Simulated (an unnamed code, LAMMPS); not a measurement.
## Glassy ZnIn2Ga2O7 (108 atoms) in motion

Wanted: a short trajectory of glassy ZnIn2Ga2O7 (108 atoms) with its pair distributions.

Calculated with the unnamed code; Kohn-Sham DFT, PBE, PAW (set soft_2), plane waves.

## Step 1: The starting structure

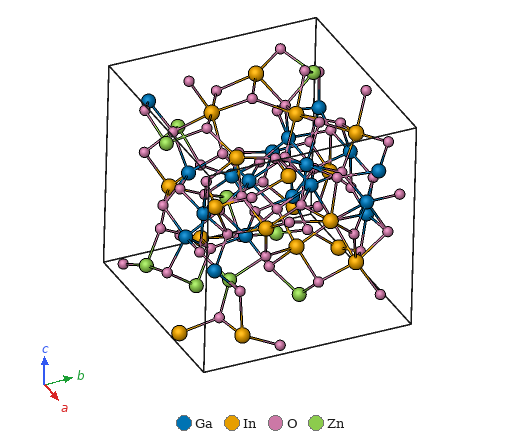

Start, viewed slightly off an axis; gallium blue, indium orange, oxygen pink, zinc green. Some periodic images of atoms are drawn too.

The cell holds 108 atoms: 18 Ga, 18 In, 63 O and 9 Zn. Cell: a = 10.883 Å, b = 10.883 Å, c = 10.883 Å, α = 90.0°, β = 90.0°, γ = 90.0°. 108 atoms (18 Fe, 18 Sc, 63 O, 9 Zn) placed at random at 4.03 g/cm³, melted at 4500 K for 20 ps at fixed volume with the Morse and Coulomb pair potential with partial charges (Pedone, Malavasi, Menziani, Cormack and Segre, J. Phys. Chem. B 110, 11780 (2006)). Quenched from 4500 K to 300 K at 10 K/ps and fixed volume, held 20 ps at zero pressure. Then Fe was replaced by Ga, Sc was replaced by In (the potential has no terms for the new elements, so the cell is a start for a DFT relaxation).

What the set-up can't give: The quench rate of 10 K/ps far exceeds what a furnace or splat quench reaches, so expect more defects and frozen-in strain than in a real sample. The starting topology of bonds comes from the classical model, and needn't be the one that DFT or experiment would give. The Brillouin zone is sampled at Γ only, in a cell whose shortest periodic width is 11 Å.

## Step 2: Making the structure

A classical potential makes the cell.

This step: classical MD, Morse and Coulomb pair potential with partial charges (Pedone, Malavasi, Menziani, Cormack and Segre, J. Phys. Chem. B 110, 11780 (2006)) (LAMMPS 22 Jul 2025 - Update 4).

in.lmp reads:

```
# melt-quench of Fe18Sc18O63Zn9
units metal
atom_style charge
boundary p p p
region box block 0 11.1973 0 11.1973 0 11.1973
create_box 4 box
mass 1 55.8450   # Fe
mass 2 44.9559   # Sc
mass 3 15.9990   # O
mass 4 65.3800   # Zn
create_atoms 1 random 18 96985 NULL overlap 1.5 maxtry 2000
create_atoms 2 random 18 96992 NULL overlap 1.5 maxtry 2000
create_atoms 3 random 63 96999 NULL overlap 1.5 maxtry 2000
create_atoms 4 random 9 97006 NULL overlap 1.5 maxtry 2000
pair_style hybrid/overlay pedone 5.5 coul/long 8.0
pair_coeff * * coul/long
pair_coeff 1 3 pedone 0.418981 1.620376 2.382183 2   # Fe-O
pair_coeff 2 3 pedone 0.000333 3.144445 3.200000 2.6   # Sc-O
pair_coeff 3 3 pedone 0.042395 1.379316 3.618701 22   # O-O
pair_coeff 3 4 pedone 0.001221 3.150679 2.851850 1   # Zn-O
set type 1 charge 1.8
set type 2 charge 1.8
set type 3 charge -1.2
set type 4 charge 1.2
kspace_style pppm 1.0e-4
neigh_modify delay 0 every 1 check yes
thermo_style custom step time temp pe press density
thermo_modify norm yes
timestep 0.002
thermo 100
min_style cg
minimize 1e-4 1e-4 200 2000
reset_timestep 0
velocity all create 4500 96986 mom yes dist gaussian
# [... 11 lines left out ...]
fix md all nvt temp 4500 300 0.2
run 210000 post no
unfix md
thermo 3333
fix md all npt temp 300 300 0.2 iso 0 0 2
run 10000 post no
unfix md
write_dump all custom glass.dump id type xs ys zs modify sort id
```

The run is started by

```sh
lmp -in in.lmp -log none -nocite
```

Numbers of over 12 decimals in the logs are rounded to 6 here.

The log of the run:

```text
LAMMPS (22 Jul 2025 - Update 4)
Created orthogonal box = (0 0 0) to (11.1973 11.1973 11.1973)
Created 18 atoms
Created 18 atoms
Created 63 atoms
Created 9 atoms
PPPM initialization ...
  G vector (1/distance) = 0.37995641
  grid = 12 12 12
  estimated relative force accuracy = 5.4950828e-05
   Step          Time           Temp          PotEng         Press         Density
         0   0              0             -2.8914035      878392.66      4.0342421
        72   0.144          0             -11.377347     -44396.021      4.0342421
Minimization stats:
  Stopping criterion = energy tolerance
  Energy initial, next-to-last, final =
     -2.89140350429881  -11.3762684882245   -11.377347063847
  Force two-norm initial, final = 301.69694 2.1241183
  Iterations, force evaluations = 72 96
   Step          Time           Temp          PotEng         Press         Density
[... 7 lines left out ...]
      3332   6.664          4407.1316     -10.849001      38489.778      4.0342421
      4998   9.996          4689.0651     -10.765555      69462.819      4.0342421
      6664   13.328         4406.1829     -10.87188       63676.973      4.0342421
      8330   16.66          4839.8904     -10.791157      44727.811      4.0342421
      9996   19.992         5009.1753     -10.821252      81487.818      4.0342421
[... 1 line left out ...]
   Step          Time           Temp          PotEng         Press         Density
[... 12 lines left out ...]
   Step          Time           Temp          PotEng         Press         Density
[... 1 line left out ...]
    223311   446.622        255.36592     -11.532538     -6629.6078      4.3269739
    226644   453.288        277.63779     -11.531375     -5750.9018      4.3563679
    229977   459.954        255.49719     -11.522193     -6146.6467      4.3504118
    231000   462            304.90366     -11.533441     -8956.0406      4.3941266
```

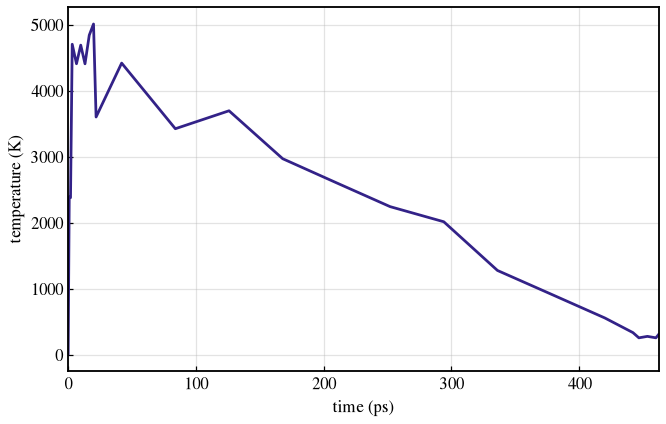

Temperature, plotted against time.

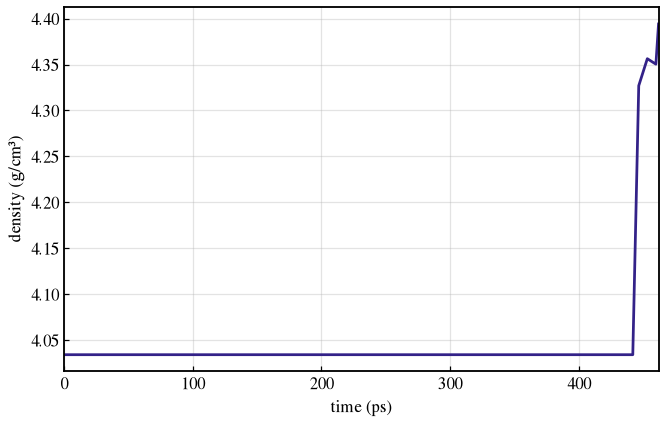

Density against time.

## Step 3: Single point at the start

A single point comes first, to see the forces before anything moves.

input.yaml reads:

```yaml
crystal:
  lattice:
    - [10.88286, 0.0, 0.0]
    - [0.0, 10.88286, 0.0]
    - [0.0, 0.0, 10.88286]
  atoms:
    - { symbol: Ga, position: [0.13108, 0.13135, 0.86164] }
    - { symbol: Ga, position: [0.05982, 0.77508, 0.40518] }
    - { symbol: Ga, position: [0.09755, 0.9766, 0.60206] }
    - { symbol: Ga, position: [0.42246, 0.18357, 0.32038] }
    - { symbol: Ga, position: [0.46772, 0.46117, 0.56345] }
    - { symbol: Ga, position: [0.26273, 0.74977, 0.59675] }
    - { symbol: Ga, position: [0.2072, 0.50792, 0.43034] }
    - { symbol: Ga, position: [0.32019, 0.24024, 0.57501] }
    - { symbol: Ga, position: [0.45682, 0.45722, 0.28002] }
    - { symbol: Ga, position: [0.73199, 0.60577, 0.75876] }
    - { symbol: Ga, position: [0.4052, 0.706, 0.38957] }
    - { symbol: Ga, position: [0.59827, 0.69729, 0.55718] }
    - { symbol: Ga, position: [0.91449, 0.08257, 0.44849] }
    - { symbol: Ga, position: [0.96931, 0.8381, 0.80268] }
    - { symbol: Ga, position: [0.44968, 0.9576, 0.58068] }
    - { symbol: Ga, position: [0.6032, 0.96878, 0.34678] }
    - { symbol: Ga, position: [0.6224, 0.16825, 0.55571] }
    - { symbol: Ga, position: [0.78142, 0.8781, 0.52988] }
    - { symbol: In, position: [0.44805, 0.69078, 0.83629] }
    - { symbol: In, position: [0.6867, 0.59045, 0.31985] }
    - { symbol: In, position: [0.05796, 0.88739, 0.09629] }
    - { symbol: In, position: [0.4603, 0.90817, 0.1097] }
    - { symbol: In, position: [0.65752, 0.8792, 0.81141] }
    - { symbol: In, position: [0.18605, 0.37657, 0.13394] }
    - { symbol: In, position: [0.7353, 0.00931, 0.0493] }
    - { symbol: In, position: [0.24886, 0.96087, 0.36539] }
    - { symbol: In, position: [0.94132, 0.41482, 0.86518] }
    - { symbol: In, position: [0.79477, 0.3864, 0.52273] }
    - { symbol: In, position: [0.97283, 0.19653, 0.12497] }
    - { symbol: In, position: [0.84752, 0.10997, 0.72988] }
    - { symbol: In, position: [0.28267, 0.36366, 0.83028] }
    - { symbol: In, position: [0.81953, 0.81479, 0.26073] }
    - { symbol: In, position: [0.18976, 0.62012, 0.91417] }
    - { symbol: In, position: [0.95621, 0.61759, 0.59481] }
    - { symbol: In, position: [0.60025, 0.33187, 0.78814] }
    - { symbol: In, position: [0.10688, 0.25557, 0.38219] }
    - { symbol: O, position: [0.53635, 0.56705, 0.43363] }
    - { symbol: O, position: [0.39357, 0.36702, 0.68314] }
    - { symbol: O, position: [0.23624, 0.2725, 0.98675] }
    - { symbol: O, position: [0.45012, 0.76002, 0.23211] }
    - { symbol: O, position: [0.75677, 0.57252, 0.57531] }
    - { symbol: O, position: [0.04913, 0.15892, 0.54782] }
    - { symbol: O, position: [0.27, 0.72593, 0.7719] }
    - { symbol: O, position: [0.90432, 0.66959, 0.7747] }
    - { symbol: O, position: [0.11394, 0.46815, 0.82156] }
    - { symbol: O, position: [0.61778, 0.35211, 0.59586] }
    - { symbol: O, position: [0.07533, 0.7858, 0.62011] }
    - { symbol: O, position: [0.87472, 0.90963, 0.10308] }
    - { symbol: O, position: [0.54703, 0.59266, 0.69648] }
    - { symbol: O, position: [0.66488, 0.77357, 0.39522] }
    - { symbol: O, position: [0.36703, 0.33375, 0.19421] }
    - { symbol: O, position: [0.67271, 0.15092, 0.75053] }
    - { symbol: O, position: [0.17673, 0.57154, 0.09068] }
    - { symbol: O, position: [0.83042, 0.95082, 0.84562] }
    - { symbol: O, position: [0.77796, 0.1795, 0.11006] }
    - { symbol: O, position: [0.29904, 0.03046, 0.93325] }
    - { symbol: O, position: [0.75632, 0.44152, 0.8451] }
    - { symbol: O, position: [0.21513, 0.21252, 0.73236] }
    - { symbol: O, position: [0.08391, 0.97846, 0.77538] }
    - { symbol: O, position: [0.43578, 0.09224, 0.16832] }
    - { symbol: O, position: [0.47757, 0.89302, 0.75774] }
    - { symbol: O, position: [0.80197, 0.9741, 0.36658] }
    - { symbol: O, position: [0.96682, 0.2265, 0.81599] }
    - { symbol: O, position: [0.43296, 0.33906, 0.42431] }
    - { symbol: O, position: [0.45411, 0.13319, 0.59534] }
    - { symbol: O, position: [0.14696, 0.19778, 0.20507] }
    - { symbol: O, position: [0.06525, 0.95305, 0.41626] }
    - { symbol: O, position: [0.33127, 0.56224, 0.30469] }
    - { symbol: O, position: [0.24135, 0.77511, 0.41271] }
    - { symbol: O, position: [0.26644, 0.95229, 0.58797] }
    - { symbol: O, position: [0.36017, 0.51951, 0.90774] }
    - { symbol: O, position: [0.64416, 0.92267, 0.18934] }
    - { symbol: O, position: [0.07354, 0.60572, 0.45033] }
    - { symbol: O, position: [0.63175, 0.98133, 0.54562] }
    - { symbol: O, position: [0.71657, 0.78532, 0.66744] }
    - { symbol: O, position: [0.32124, 0.58349, 0.54722] }
    - { symbol: O, position: [0.57362, 0.51742, 0.17385] }
    - { symbol: O, position: [0.20193, 0.35633, 0.52036] }
    [... 24 atom lines left out ...]
    - { symbol: Zn, position: [0.41841, 0.24349, 0.05558] }
    - { symbol: Zn, position: [0.74389, 0.24121, 0.26834] }
    - { symbol: Zn, position: [0.2405, 0.87339, 0.88646] }
    - { symbol: Zn, position: [0.23884, 0.08839, 0.09583] }
    - { symbol: Zn, position: [0.02445, 0.57719, 0.20238] }
    - { symbol: Zn, position: [0.66133, 0.62292, 0.05414] }
kpoints:
  mp_grid: { grid: [1, 1, 1] }
hamiltonian:
  xc: pbe
scf:
  occupations: { method: fermi_dirac, width: 0.025 }
output:
  forces: true
```

The run is started by

```sh
dft run input.yaml --threads 4 --pin off --max-ram 8192MiB --backend cpu --events-out ev --progress --plain --runs-dir out
```

The log of the run:

```text
Engine: dft, aarch64-unknown-linux-gnu
Pseudopotentials: kind: paw
Pseudopotential: Ga, paw, valence charge 13, recommended cutoff 420 eV (normal), Ga.paw
Pseudopotential: In, paw, valence charge 13, recommended cutoff 420 eV (normal), In.paw
Pseudopotential: O, paw, valence charge 6, recommended cutoff 420 eV (normal), O.paw
Pseudopotential: Zn, paw, valence charge 12, recommended cutoff 420 eV (normal), Zn.paw
[... 5 lines on functional and potentials left out ...]
Crystal: 108 atoms, lattice volume = 1288.929 Å³
Basis set: ecut = 420 eV, 25269 PW (Γ), exchange–correlation on 150×150×150 points (8 copies of the dense FFT grid, shifted against one another)
Bands: 585, of which v1, the nominal top of the filled ones, is band 477 counted from 1 (476 counted from 0)
Symmetry: 1 space group operations
Space group: P1 (ITA 1), of the structure as read, at distance tolerance 1.1e-4 Å
k-points: 1
[... 9 lines on functional and potentials left out ...]
Initial density: superposition of atomic densities (neutral atoms: chi_scale 0, normalization atom), corrected by the library's trained network
Initial wavefunctions: pseudopotential atomic-orbital guess
Functional: x = pbe(κ = 0.804, μ = 0.219515), c = pbe(β = 0.066725)
SCF iter   1: F=—  HF=-234470.358693 eV  |F-HF|=—  |Δ(HF+E_count)|=         —  Δρ=2.72e-3  dr2=1.53e-1  ethr=1.77e-3  ⟨swp⟩=6.0  Hψ=2223  notcnv=0  defer=4
preconditioner: auto → Resta (q_TF=auto, 2.595 Å⁻¹)  ε∞=5.0  [insulator: Δε(μ)=1.013 eV  Ē_g=15.973 eV  σ=0.025 eV  W_gap=1.00  n_scr=388 (ndim 8)  ℏωp=31.9 eV  f_vac=0.075  D(μ)=0.00/eV (n_scr^D=0)  ε∞_Penn≈5.0]
SCF iter   2: F=—  HF=-234470.333121 eV  |F-HF|=—  |Δ(HF+E_count)|=   2.56e-2  Δρ=1.43e-3  dr2=3.55e-2  ethr=1.60e-5  ⟨swp⟩=2.0  Hψ=1149  notcnv=0  defer=101
SCF iter   3: F=—  HF=-234470.331248 eV  |F-HF|=—  |Δ(HF+E_count)|=   1.87e-3  Δρ=6.74e-4  dr2=1.11e-2  ethr=3.72e-6  ⟨swp⟩=2.0  Hψ=906  notcnv=0  defer=69
automatic band count: iteration 3 solves 553 bands in place of 585: the levels show a gap, and the empty bands left out lie too high to hold charge; the band table lists the bands solved (type scf.n_extra_bands for more)
SCF iter   4: F=—  HF=-234470.330080 eV  |F-HF|=—  |Δ(HF+E_count)|=   1.17e-3  Δρ=2.48e-4  dr2=9.01e-4  ethr=1.17e-6  ⟨swp⟩=2.0  Hψ=902  notcnv=0  defer=69
SCF iter   5: F=—  HF=-234470.330186 eV  |F-HF|=—  |Δ(HF+E_count)|=   1.06e-4  Δρ=1.41e-4  dr2=2.72e-4  ethr=9.44e-8  ⟨swp⟩=2.0  Hψ=917  notcnv=0  defer=69
SCF iter   6: F=—  HF=-234470.330266 eV  |F-HF|=—  |Δ(HF+E_count)|=   7.99e-5  Δρ=5.03e-5  dr2=3.64e-5  ethr=2.85e-8  ⟨swp⟩=2.0  Hψ=917  notcnv=0  defer=69
SCF iter   7: F=—  HF=-234470.327956 eV  |F-HF|=—  |Δ(HF+E_count)|=   2.31e-3  Δρ=2.84e-5  dr2=1.09e-5  ethr=3.81e-9  ⟨swp⟩=2.0  Hψ=961  notcnv=0  defer=69
SCF iter   8: F=—  HF=-234470.327964 eV  |F-HF|=—  |Δ(HF+E_count)|=   7.56e-6  Δρ=9.70e-6  dr2=1.73e-6  ethr=1.14e-9  ⟨swp⟩=2.0  Hψ=954  notcnv=0  defer=69
SCF iter   9: F=—  HF=-234470.327966 eV  |F-HF|=—  |Δ(HF+E_count)|=   2.11e-6  Δρ=6.92e-6  dr2=5.83e-7  ethr=1.81e-10  ⟨swp⟩=2.0  Hψ=957  notcnv=0  defer=69
SCF iter  10: F=—  HF=-234470.327966 eV  |F-HF|=—  |Δ(HF+E_count)|=   2.06e-7  Δρ=2.66e-6  dr2=1.00e-7  ethr=6.11e-11  ⟨swp⟩=2.0  Hψ=955  notcnv=0  defer=69
SCF iter  11: F=-234470.327966 eV  HF=-234470.327966 eV  |F-HF|=2.91e-10  |Δ(HF+E_count)|=   9.51e-8  Δρ=1.47e-6  dr2=2.93e-8  ethr=1.05e-11  ⟨swp⟩=4.0  Hψ=1726  notcnv=0
SCF 1 converged in 11 iterations: F = -234470.327966 eV  dr2 = 2.93e-8
  greatest PAW one-centre occupation: 0.998 electrons in one spin orbital (limit 2), on the Ga atom at site 1 (counted from 0), in its partial waves of l = 2
SCF converged after 11 iterations
Free energy (F): -234470.327966 eV
Harris-Foulkes:  -234470.327966 eV  (|F-HF|=2.91e-10)
Internal energy: -234470.327966 eV  (E = F + TS)
E sigma→0 (E₀):  -234470.327966 eV
Fermi energy:    8.845030 eV
--- Per-component energies (eV) ---
  E_band       = -302.193855
  E_kinetic    = 18782.210879
  E_local      = -100568.814513  (includes V_loc(G=0)·N_el)
  E_nonlocal   = 23101.886416
  E_hartree    = 43390.515909
  E_xc         = -10945.201383
  E_vxc        = -9174.690495  (∫ρ·V_xc dr)
  E_paw        = -137331.701211  (= ΣΔE_a)
  E_vpaw       = -19223.948573  (= ΣTr[D̂ρ^β])
  E_aug_tail   = 0.149236  (compensation charges beyond the density's cutoff)
  E_ewald      = -70899.373298
  E_smearing   = -0.000000  (= −TS)
  E_closure    = 0.000000  (closes the sum)
  Σ components = -234470.327966   (vs F -234470.327966, Δ=0.00e0)
--- Forces (eV/Å), atoms counted from 1 ---
  atom   1  Ga    -0.43548130    -0.85805883     0.49031828
  atom   2  Ga    -0.26527663     0.06348098     0.81971150
  atom   3  Ga    -0.65660833     0.05939074    -0.37092307
  atom   4  Ga     0.80479003     0.29237428     0.51842719
  atom   5  Ga     0.16048353     0.28704459    -0.14335248
  atom   6  Ga    -0.86356440     0.18394249     0.65033039
  atom   7  Ga     1.14612969     0.06796348     0.35368644
  atom   8  Ga     0.64508546    -0.26076346    -0.23578349
  atom   9  Ga     0.18673436    -1.82398884     0.10301903
  atom  10  Ga    -0.12821718    -0.06728059    -0.47661361
  atom  11  Ga    -0.25900643    -0.47128720    -0.68922983
  atom  12  Ga     1.40796368    -0.58903171     0.28415544
  atom  13  Ga    -0.32273913    -0.01412274     0.35769235
  atom  14  Ga     0.38690160    -0.07717937    -0.05849423
[...]
atom 107  Zn     0.34566708    -0.31458955     0.32993091
  atom 108  Zn    -0.79692048    -0.01352111    -0.51776431
  max |Σ_I F_I| component: 2.94e-5 eV/Å
```

It took 25 s on 4 threads of Arm Neoverse V2, shared host; peak memory 2.2 GiB.

The run gave:

```
free energy            : -234470.3280 eV
free energy per atom   : -2171.0216 eV/atom
SCF cycles             : 11
r.m.s. force component : 0.7365 eV/Å
longest force          : 2.849 eV/Å
Fermi energy           : 8.845 eV
```

The r.m.s. force component of 0.74 eV/Å sets the starting point.

Neighbours are counted within 2.50 Å (O-Ga), 2.77 Å (O-In), 2.50 Å (O-Zn).

Length of the force by element and coordination:

```
element  coordination  atoms  mean length of the force (eV/Å)  spread  least   most
     Ga           all     18                            0.874   0.496  0.159   1.93
     Ga             5      3                             1.15   0.588  0.399   1.84
     Ga             6     15                            0.820   0.456  0.159   1.93
     In           all     18                             1.32   0.386  0.760   1.95
     In             5      9                             1.33   0.411  0.855   1.95
     In             6      8                             1.28   0.367  0.760   1.74
     In             7      1                             1.58       0   1.58   1.58
      O           all     63                             1.25   0.539  0.322   2.85
      O             3     14                             1.24   0.625  0.322   2.33
      O             4     44                             1.24   0.531  0.417   2.85
      O             5      5                             1.29   0.281  0.830   1.58
     Zn           all      9                            0.831   0.309  0.501   1.32
     Zn             3      2                            0.761   0.189  0.572  0.950
     Zn             4      4                            0.912   0.380  0.501   1.32
     Zn             5      2                            0.901   0.169  0.732   1.07
     Zn             6      1                            0.501       0  0.501  0.501
```

(Continued in part 2 of 3.)

[Logs are printed without paths, hosts, clocks, repeated set-up lines and the standing remarks that a program may print on its own settings, such as how far it seeks lower states.]

[Hosts, paths, dates, database ids (printed as entryN), source tags and the programs' standing remarks are cut or masked in the printed files.]
